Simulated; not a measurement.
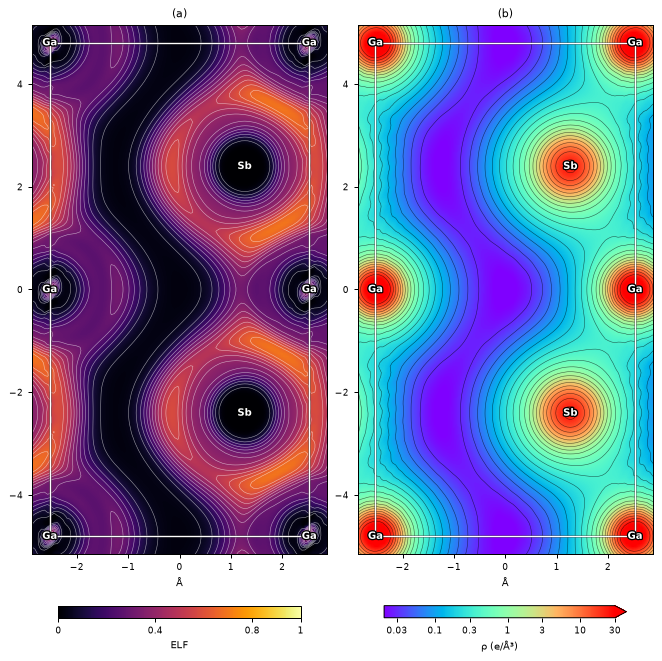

GaSb. (a) electron localisation function; (b) valence electron density on the (011̄) plane of the conventional cell.

Space group F222; changed on purpose from its base cell (strain +e along x and -e along y -0.1500, strain +e along z and -e/2 along x and y +0.0733).

Theory: DFT PBE, scalar-relativistic, plane waves, PAW.

Interpret the plot.

- The plane passes through Ga and Sb nuclei.
- Ga–Sb (2.71 Å): ρ is about 0.37 e/Å³ halfway; the ELF peaks at about 0.70 between the atoms.
- Between the atoms the lowest density in this plane is 0.02 e/Å³.
- The features right at Ga lie inside the PAW spheres, where the map follows smoothed inner orbitals and isn't to be read closely.

Does the calculation make it a metal, or give it a gap?

It is gapless in this calculation (a metal or semimetal).

Cost: the PBE single point behind this (2 atoms in its input) took 18 s of wall time on one thread of Intel Xeon 6975P-C (Granite Rapids), with a peak memory of 0.59 GiB. The host was shared, and the program was a development build.
